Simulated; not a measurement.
# LiBr: how the Seebeck coefficient falls with doping

LiBr in the cubic space group Fm3̄m; a = 5.501 Å. The bands were computed in Quantum ESPRESSO with PBE and spin–orbit coupling on 16 × 16 × 16 k-points. The curves assume rigid bands and one relaxation time τ for all carriers.

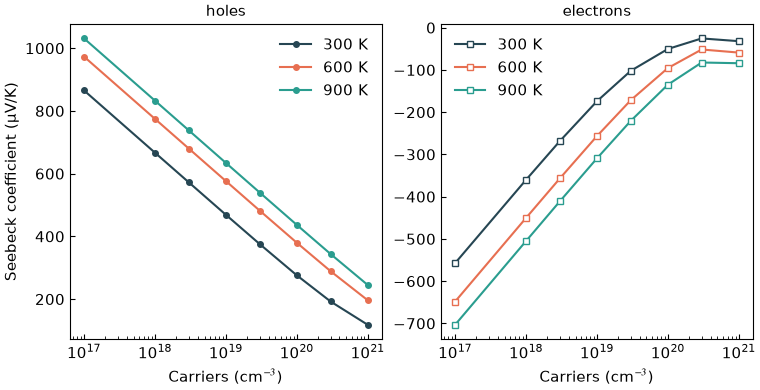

At 300 K and 10²⁰ carriers per cm³, S is 276 µV/K for holes and −50 µV/K for electrons. The density-of-states masses at 300 K, all valleys counted, are 3.5 m_e for holes and 0.35 m_e for electrons; the heavier side has the larger |S|. Heating from 300 to 900 K raises |S| at every doping shown. A crystal with so wide a gap can hardly be doped like this; the curves show what its bands alone would give.

Measured cost of this study's runs, whether or not they are used above (Quantum ESPRESSO's pw.x, LiBr, 2 atoms, cutoff 74 Ry), all on 4 MPI ranks of Intel Xeon Platinum 8259CL at 2.50GHz (Skylake/Cascade Lake), shared host:

| run | level | k-mesh | dense mesh | runs | wall time |
| --- | --- | --- | --- | --- | --- |
| SCF | PBE | 8×8×8 | – | 1 | 5.4 s |
| states at fixed density | PBE | 18×18×18 | 18×18×18 | 1 | 26 s |
| bands at fixed density | PBE | – | – | 9 | 2.3 to 26 s each |
| SCF | PBE | 6×6×6 | – | 6 | 3.1 to 5.5 s each |
| SCF | PBE, spin-orbit | 8×8×8 | – | 1 | 18 s |
| states at fixed density | PBE, spin-orbit | 16×16×16 | 16×16×16 | 1 | 85 s |
| bands at fixed density | PBE, spin-orbit | – | – | 1 | 2 min |

Each time is that of one step. Some steps read the files of earlier runs, which need not all be listed here.

[This study's Quantum ESPRESSO runs used version 7.5.]
